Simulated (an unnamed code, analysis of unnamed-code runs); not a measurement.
## V_O in MgO (Fm-3m), charge 0

How does the lattice of MgO (Fm-3m) respond to V_O at charge 0, and which states lie at the filling edge? The model is a cell of 54 host atoms with 1 O taken out.

Calculated with the unnamed code; plane-wave PAW DFT, PBEsol; relaxation and single points of a defect supercell.

### 1. The starting structure

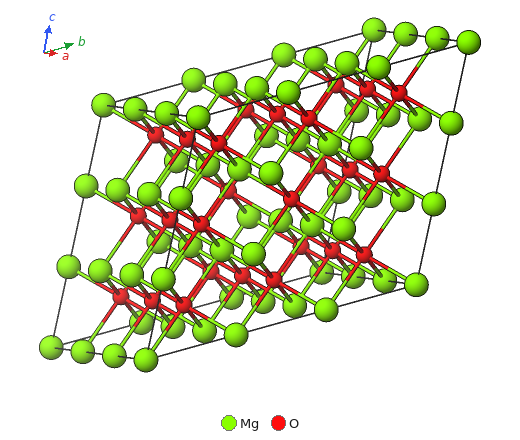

The starting structure, seen slightly off an axis (magnesium green, oxygen red). Bonds to atoms that aren't drawn are left out. Some periodic images of atoms are drawn too.

The cell holds 53 atoms: 27 Mg and 26 O. Its edges and angles: a = 8.941 Å, b = 8.941 Å, c = 8.941 Å, α = 60.0°, β = 60.0°, γ = 60.0°. It derives from MgO (space group Fm-3m). Nearest the centre at fractional (0.500, 0.500, 0.500): Mg28 at 2.11 Å, Mg32 at 2.11 Å, Mg44 at 2.11 Å, Mg34 at 2.11 Å, Mg50 at 2.11 Å, Mg46 at 2.11 Å, O12 at 2.98 Å, O16 at 2.98 Å.

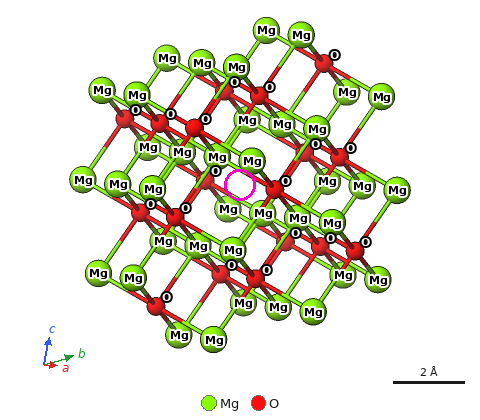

The atoms within 5 Å of the centre. A ring marks the centre wherever it is empty.

As a file:

```xyz
53
Lattice="0.0000 6.3223 6.3223 6.3223 0.0000 6.3223 6.3223 6.3223 0.0000" Properties=species:S:1:pos:R:3 pbc="T T T"
Mg    0.0000    0.0000    0.0000
O     2.1074    2.1074    2.1074
Mg    2.1074    2.1074    0.0000
O     4.2149    4.2149    2.1074
Mg    4.2149    4.2149    0.0000
O     6.3223    6.3223    2.1074
Mg    2.1074    0.0000    2.1074
O     4.2149    2.1074    4.2149
Mg    4.2149    2.1074    2.1074
O     6.3223    4.2149    4.2149
Mg    6.3223    4.2149    2.1074
O     8.4297    6.3223    4.2149
Mg    4.2149    0.0000    4.2149
O     6.3223    2.1074    6.3223
Mg    6.3223    2.1074    4.2149
O     8.4297    4.2149    6.3223
Mg    8.4297    4.2149    4.2149
O    10.5372    6.3223    6.3223
Mg    0.0000    2.1074    2.1074
O     2.1074    4.2149    4.2149
Mg    2.1074    4.2149    2.1074
O     4.2149    6.3223    4.2149
Mg    4.2149    6.3223    2.1074
O     6.3223    8.4297    4.2149
Mg    2.1074    2.1074    4.2149
O     4.2149    4.2149    6.3223
Mg    4.2149    4.2149    4.2149
Mg    6.3223    6.3223    4.2149
O     8.4297    8.4297    6.3223
Mg    4.2149    2.1074    6.3223
O     6.3223    4.2149    8.4297
Mg    6.3223    4.2149    6.3223
O     8.4297    6.3223    8.4297
Mg    8.4297    6.3223    6.3223
O    10.5372    8.4297    8.4297
Mg    0.0000    4.2149    4.2149
O     2.1074    6.3223    6.3223
Mg    2.1074    6.3223    4.2149
O     4.2149    8.4297    6.3223
Mg    4.2149    8.4297    4.2149
O     6.3223   10.5372    6.3223
Mg    2.1074    4.2149    6.3223
O     4.2149    6.3223    8.4297
Mg    4.2149    6.3223    6.3223
O     6.3223    8.4297    8.4297
Mg    6.3223    8.4297    6.3223
O     8.4297   10.5372    8.4297
Mg    4.2149    4.2149    8.4297
O     6.3223    6.3223   10.5372
Mg    6.3223    6.3223    8.4297
O     8.4297    8.4297   10.5372
Mg    8.4297    8.4297    8.4297
O    10.5372   10.5372   10.5372
```

Screening for the image-charge correction: ε∞ = 3.24, ε0 = 10.37, from a response run on this crystal (DFPT, PBEsol) at that run's own cell.

The cell's shortest repeat is 8.9 Å.

### 2. Relaxing the atoms, PBEsol

Each atom starts 0.05 Å or so off its site in a random direction: a symmetric start keeps its symmetry, and would miss off-centre moves and Jahn–Teller distortions. Forces are taken at the zone centre alone.

The input, q0.relax_smeared/input.yaml:

```yaml
crystal:
  lattice:
    - [0.0, 2.10743285, 2.10743285]
    - [2.10743285, 0.0, 2.10743285]
    - [2.10743285, 2.10743285, 0.0]
  atoms:
    - { symbol: Mg, position: [0.0, 0.0, 0.0] }
    - { symbol: O, position: [0.5, 0.5, 0.5] }
  supercell: [3, 3, 3]
  defects: [{ vacancy: 27 }]
basis:
  ecutwfc: 420
  xc_grid: 2
hamiltonian:
  xc: pbesol
  pseudopotentials: { kind: paw, paw: { folder: soft_1 }, xc_functional: pbe }
kpoints:
  mp_grid: { grid: [1, 1, 1] }
scf:
  occupations: { method: fermi_dirac, width: 0.01 }
  max_iter: 100
output:
  forces: true
  charged_corrections: { epsilon: 3.24, static_epsilon: 10.37 }
relax:
  f_tol: 0.01
  max_steps: 80
  random_displacement: { amplitude: 0.05, seed: 4052 }
checkpoint:
  write: "../q0.relax_smeared.run"
  compress: false
  write_wavefunctions: true
  write_every: 100000
```

Command:

```console
> dft run input.yaml --threads 4 --pin off --max-ram 11304MiB --backend cpu --events-out ev --progress --plain --runs-dir out
```

Numbers of over 12 decimals in the logs are rounded to 6 here.

Log:

```text
[... repeated set-up lines and file paths are left out, and long positions are rounded to six places ...]
Engine: dft, aarch64-unknown-linux-gnu
Pseudopotentials: kind: paw
Pseudopotential: Mg, paw, valence charge 10, recommended cutoff 420 eV (normal), soft_1/Mg.paw
Pseudopotential: O, paw, valence charge 6, recommended cutoff 420 eV (normal), soft_1/O.paw
Functional definition: PBEsol
  exchange = pbesol_x
  correlation = pbesol_c
Crystal: 53 atoms, lattice volume = 505.423 Å³
Basis set: ecut = 420 eV, 9841 PW (Γ), exchange–correlation on 120×120×120 points (8 copies of the dense FFT grid, shifted against one another)
Bands: 266, of which v1, the nominal top of the filled ones, is band 213 counted from 1 (212 counted from 0)
Symmetry: 1 space group operations
k-points: 1
Non-local potential: Mg, projectors of the file, l = 0: 3, l = 1: 2, l = 2: 1
Non-local potential: O, projectors of the file, l = 0: 2, l = 1: 2, l = 2: 1
PAW form: soft (Blöchl's): semilocal exchange-correlation on the pseudo side does not see the compensation charge
PAW frozen core: Mg, regenerated for the run's functional, and the local potential with it (the file was generated under x = pbe(κ = 0.804, μ = 0.219515), c = pbe(β = 0.066725))
PAW frozen core: O, regenerated for the run's functional, and the local potential with it (the file was generated under x = pbe(κ = 0.804, μ = 0.219515), c = pbe(β = 0.066725))
PAW one-centre angular grid: Mg, 110 points (default); XC on 64 Gauss nodes
PAW one-centre angular grid: O, 110 points (default); XC on 64 Gauss nodes
Initial density: superposition of atomic densities (chi_scale 0.1, normalization cell, long waves kept (reshape's long-wave potential 0.33 eV rms))
Initial wavefunctions: pseudopotential atomic-orbital guess
Functional: x = pbesol(κ = 0.804, μ = 0.123457), c = pbesol(β = 0.046)
SCF iter   1: F=—  HF=-66281.834478 eV  |F-HF|=—  |Δ(HF+E_count)|=         —  Δρ=7.08e-2  dr2=1.44e1  ethr=3.10e-3  ⟨swp⟩=5.0  Hψ=1028  notcnv=0  defer=31
preconditioner: auto → Resta (q_TF=auto, 2.652 Å⁻¹)  ε∞=3.5  [insulator: Δε(μ)=4.147 eV  Ē_g=15.201 eV  σ=0.010 eV  W_gap=1.00  n_scr=168 (ndim 8)  ℏωp=23.9 eV  f_vac=0.000  D(μ)=0.00/eV (n_scr^D=0)  ε∞_Penn≈3.5]
SCF iter   2: F=—  HF=-66280.609794 eV  |F-HF|=—  |Δ(HF+E_count)|=    1.22e0  Δρ=3.48e-2  dr2=4.20e0  ethr=3.10e-3  ⟨swp⟩=3.0  Hψ=496  notcnv=0  defer=49
SCF iter   3: F=—  HF=-66281.147323 eV  |F-HF|=—  |Δ(HF+E_count)|=   5.38e-1  Δρ=6.87e-3  dr2=2.01e-1  ethr=9.86e-4  ⟨swp⟩=4.0  Hψ=395  notcnv=0  defer=49
SCF iter   4: F=—  HF=-66281.181877 eV  |F-HF|=—  |Δ(HF+E_count)|=   3.46e-2  Δρ=1.21e-3  dr2=5.67e-3  ethr=4.72e-5  ⟨swp⟩=2.0  Hψ=493  notcnv=0  defer=49
SCF iter   5: F=—  HF=-66281.183893 eV  |F-HF|=—  |Δ(HF+E_count)|=   2.02e-3  Δρ=4.01e-4  dr2=6.42e-4  ethr=1.33e-6  ⟨swp⟩=2.0  Hψ=434  notcnv=0  defer=49
SCF iter   6: F=—  HF=-66281.182927 eV  |F-HF|=—  |Δ(HF+E_count)|=   9.66e-4  Δρ=7.50e-5  dr2=4.47e-5  ethr=1.51e-7  ⟨swp⟩=2.0  Hψ=429  notcnv=0  defer=49
SCF iter   7: F=—  HF=-66281.182921 eV  |F-HF|=—  |Δ(HF+E_count)|=   6.38e-6  Δρ=2.70e-5  dr2=3.74e-6  ethr=1.05e-8  ⟨swp⟩=2.0  Hψ=296  notcnv=0  defer=49
SCF iter   8: F=-66281.182920 eV  HF=-66281.182920 eV  |F-HF|=2.68e-7  |Δ(HF+E_count)|=   1.12e-6  Δρ=9.36e-6  dr2=3.80e-7  ethr=5.87e-10  ⟨swp⟩=4.0  Hψ=881  notcnv=0
SCF 1 converged in 8 iterations: F = -66281.182920 eV  dr2 = 3.80e-7
  greatest PAW one-centre occupation: 1.000 electrons in one spin orbital (limit 2), on the Mg atom at site 35 (counted from 0), in its partial waves of l = 0
relax step   1: F+E_penalty+E_count = -66281.18291966 eV  Δ(F+E_penalty+E_count) = +0.000e0 eV  max|allowed force component| = 9.844e-1 eV/Å  Δτ_max = 0.0000 Å  (8 SCF iters, dr2 threshold 2.50e-6 eV, accepted)
[... the SCF cycles and remarks between the steps are left out from here to the last step ...]
relax step   2: F+E_penalty+E_count = -66281.67611159 eV  Δ(F+E_penalty+E_count) = -4.932e-1 eV  max|allowed force component| = 4.743e-1 eV/Å  Δτ_max = 0.0574 Å  (5 SCF iters, dr2 threshold 6.06e-5 eV, accepted)
relax step   3: F+E_penalty+E_count = -66281.92028198 eV  Δ(F+E_penalty+E_count) = -2.442e-1 eV  max|allowed force component| = 1.181e-2 eV/Å  Δτ_max = 0.0423 Å  (5 SCF iters, dr2 threshold 1.41e-5 eV, accepted)
relax step   4: F+E_penalty+E_count = -66281.92028523 eV  Δ(F+E_penalty+E_count) = -3.244e-6 eV  max|allowed force component| = 1.152e-2 eV/Å  Δτ_max = 0.0000 Å  (4 SCF iters, accepted)
SCF iter   1: F=—  HF=-66281.921500 eV  |F-HF|=—  |Δ(HF+E_count)|=         —  Δρ=1.16e-4  dr2=4.28e-5  ethr=1.25e-7  ⟨swp⟩=5.0  Hψ=541  notcnv=0  defer=49
SCF iter   2: F=—  HF=-66281.920374 eV  |F-HF|=—  |Δ(HF+E_count)|=   1.13e-3  Δρ=6.40e-5  dr2=1.34e-5  ethr=1.00e-8  ⟨swp⟩=2.0  Hψ=307  notcnv=0  defer=49
SCF iter   3: F=—  HF=-66281.920372 eV  |F-HF|=—  |Δ(HF+E_count)|=   2.39e-6  Δρ=1.52e-5  dr2=8.18e-7  ethr=3.15e-9  ⟨swp⟩=2.0  Hψ=403  notcnv=0  defer=49
SCF iter   4: F=-66281.920372 eV  HF=-66281.920372 eV  |F-HF|=3.30e-9  |Δ(HF+E_count)|=   1.61e-7  Δρ=4.16e-6  dr2=4.52e-8  ethr=2.35e-11  ⟨swp⟩=3.0  Hψ=911  notcnv=0
SCF 5 converged in 4 iterations: F = -66281.920372 eV  dr2 = 4.52e-8
relax step   5: F+E_penalty+E_count = -66281.92037181 eV  Δ(F+E_penalty+E_count) = -8.658e-5 eV  max|allowed force component| = 4.230e-4 eV/Å  Δτ_max = 0.0011 Å  (4 SCF iters, accepted)
NSCF: frozen V_eff on 1 k-points
the band table was solved once a step of the walk had ended and its energy, with any forces and stress, was formed, with the checks that follow a solve (1033 applications of the Hamiltonian). They found nothing against the state; [...]
SCF converged after 4 iterations
Free energy (F): -66281.920372 eV
Harris-Foulkes:  -66281.920372 eV  (|F-HF|=3.30e-9)
Internal energy: -66281.920372 eV  (E = F + TS)
E sigma→0 (E₀):  -66281.920372 eV
Fermi energy:    11.406087 eV
--- Per-component energies (eV) ---
  E_band       = -7989.382465
  E_kinetic    = 6388.775449
  E_local      = -46065.370500  (includes V_loc(G=0)·N_el)
  E_nonlocal   = 6635.895362
  E_hartree    = 15327.709329
  E_xc         = -2610.455442
  E_vxc        = -3362.772743  (∫ρ·V_xc dr)
  E_paw        = -11895.362963  (= ΣΔE_a)
  E_vpaw       = -2241.344972  (= ΣTr[D̂ρ^β])
  E_aug_tail   = 0.018986  (compensation charges beyond the density's cutoff)
  E_ewald      = -34065.637362
  E_core_change = 2.506769  (= ΣΔE_core)
  E_smearing   = -0.000000  (= −TS)
  E_closure    = 0.000000  (closes the sum)
  Σ components = -66281.920372   (vs F -66281.920372, Δ=0.00e0)
--- Forces (eV/Å), atoms counted from 1 ---
  atom   1  Mg    -0.00007512    -0.00000834    -0.00008017
  atom   2  O      0.00000093     0.00010524    -0.00006898
  [... 9 atoms left out ...]
  atom  12  O     -0.00013419     0.00008125     0.00004737
  [... 3 atoms left out ...]
  atom  16  O     -0.00013596    -0.00005536    -0.00015576
  [... 11 atoms left out ...]
  atom  28  Mg    -0.00002141     0.00001530    -0.00021587
  atom  29  O     -0.00004518    -0.00001404    -0.00017031
  [... 1 atom left out ...]
  atom  31  O      0.00005706    -0.00011956    -0.00022110
  atom  32  Mg    -0.00002063    -0.00013315     0.00011418
  [... 1 atom left out ...]
  atom  34  Mg    -0.00004903     0.00004029     0.00011128
  [... 9 atoms left out ...]
  atom  44  Mg    -0.00028325     0.00009043    -0.00003732
  [... 1 atom left out ...]
  atom  46  Mg    -0.00002009    -0.00003118     0.00035422
  [... 3 atoms left out ...]
  atom  50  Mg     0.00009804     0.00018099    -0.00013553
  [... 3 atoms left out ...]
  max |Σ_I F_I| component: 2.52e-4 eV/Å
--- Band table (eV) ---
  k-point 0: bands = ["-64.1368", "-64.1341", "-64.1341", "-64.1341", [... 258 left out ...] "20.0264", "20.0264", "20.0264", "20.1061"]
--- Relaxed structure (5 steps of the walk, 5 accepted, 0 SCFs on fresh bases) ---
  F+E_penalty+E_count = -66281.92037181 eV   max|allowed force component| = 4.230e-4 eV/Å
  atoms:
    - { symbol: Mg, position: [-0.000140, 0.000140, -0.000163] }
    - { symbol: O, position: [0.166438, 0.166718, 0.166412] }
    [... 9 atoms left out ...]
    - { symbol: O, position: [0.166010, 0.500140, 0.833684] }
    [... 3 atoms left out ...]
    - { symbol: O, position: [0.166013, 0.833989, 0.499835] }
    [... 11 atoms left out ...]
    - { symbol: Mg, position: [0.331276, 0.331557, 0.668419] }
    - { symbol: O, position: [0.499861, 0.500140, 0.833684] }
    [... 1 atom left out ...]
    - { symbol: O, position: [0.499864, 0.833988, 0.165986] }
    - { symbol: Mg, position: [0.331276, 0.668723, 0.331253] }
    [... 1 atom left out ...]
    - { symbol: Mg, position: [0.331274, 0.668725, 0.668421] }
    [... 9 atoms left out ...]
    - { symbol: Mg, position: [0.668442, 0.331557, 0.331254] }
    [... 1 atom left out ...]
    - { symbol: Mg, position: [0.668444, 0.331551, 0.668424] }
    [... 3 atoms left out ...]
    - { symbol: Mg, position: [0.668446, 0.668726, 0.331249] }
    [... 3 atoms left out ...]
```

Wall time 14 s (4 threads of Arm Neoverse V1, shared host); peak memory 0.73 GiB.

The steps of the relaxation:

```csv
step,energy less that of the first step (eV),largest force component (eV/Å)
1,0.0000,0.9844
2,-0.4932,0.4743
3,-0.7374,0.0118
4,-0.7374,0.0115
5,-0.7375,0.0004
```

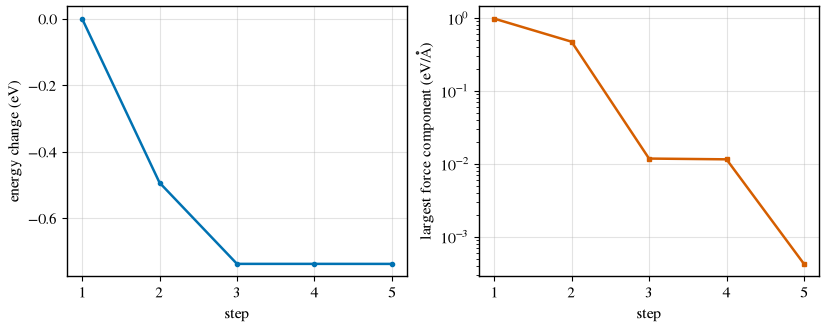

Energy and largest force along the relaxation.

The atoms that moved most (Å, from the sites as typed, ahead of the random displacement):

```csv
atom,dx,dy,dz,length
Mg50,0.000,0.000,0.024,0.024
Mg46,0.000,0.024,0.000,0.024
Mg34,0.024,0.000,0.000,0.024
Mg32,0.000,-0.024,0.000,0.024
Mg28,0.000,0.000,-0.024,0.024
Mg44,-0.024,0.000,0.000,0.024
```

The largest force component ends at 0.0004 eV/Å, within the tolerance of 0.01 eV/Å. The energy fell by 0.74 eV, counted from the randomly displaced start.

Neighbours of the ideal centre at the end:

```csv
atom,distance (Å)
Mg46,2.130
Mg34,2.132
Mg28,2.132
Mg50,2.132
Mg44,2.132
Mg32,2.134
O29,2.984
O45,2.984
O24,2.984
O39,2.984
O12,2.985
O33,2.985
O22,2.985
O43,2.985
O16,2.986
O31,2.986
```

[end of part 1 of 2]

[Logs are printed without paths, hosts, clocks, repeated set-up lines and the standing remarks that a program may print on its own settings, such as how far it seeks lower states.]

[Hosts, paths, dates, database ids (printed as entryN), source tags and the programs' standing remarks are cut or masked in the printed files.]

[A defect's name tells the site on which it was built; relaxed atoms can leave that site.]

[For some hosts the program warned that the k-mesh of the response run may be too coarse for force constants and the static dielectric constant; such warnings are not shown here.]
